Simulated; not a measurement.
# EuCuAs: how its magnetic order melts

EuCuAs in the hexagonal space group P6₃/mmc, with a = 4.199 Å and c = 8.334 Å. Exchange couplings were computed with PBEsol+U (a plane-wave cutoff of 420 eV and 10 × 10 × 4 k-points), with U = 6 eV on Eu f, in the ferromagnetic state. A classical Heisenberg model with these couplings (pairs out to 11.1 Å, 800 spins in a periodic cell) was then sampled by Monte Carlo. The order parameter is 1 when all spins follow the pattern of the state that the couplings come from.

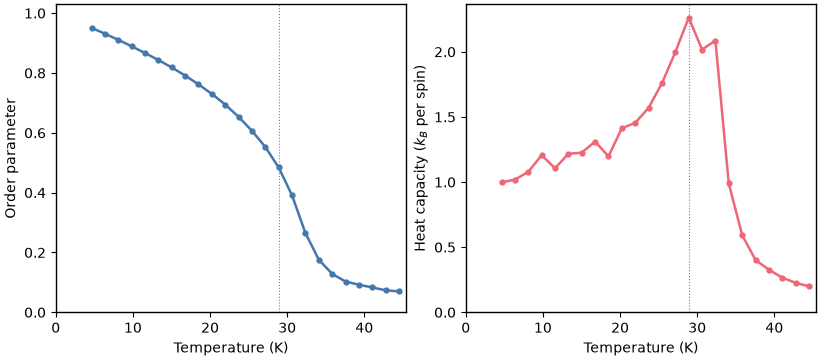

The heat capacity is highest at 29 K, and the order parameter falls through one half at 28 K. Mean-field theory with the same couplings gives 39 K, 34 % more: it leaves out fluctuations, and the small cell moves the peak down by a few per cent too. The heat capacity tends to about 1 k_B per spin at low temperature, as it must for classical spins; real, quantum spins freeze out and it goes to zero. The real crystal takes a spiral order below about 14.5 K (arXiv:2305.00295); these couplings favour a collinear order instead. The cell is a computed one from the Materials Project, not a measured one.

Measured cost: 25 min on 4 threads of Arm Neoverse V1, shared host (SCF, exchange couplings and bands, from a saved state, PBEsol+U, spin-polarised, EuCuAs, 6 atoms, k-mesh 10×10×4, cutoff 420 eV). The earlier runs whose files it reads are not counted.
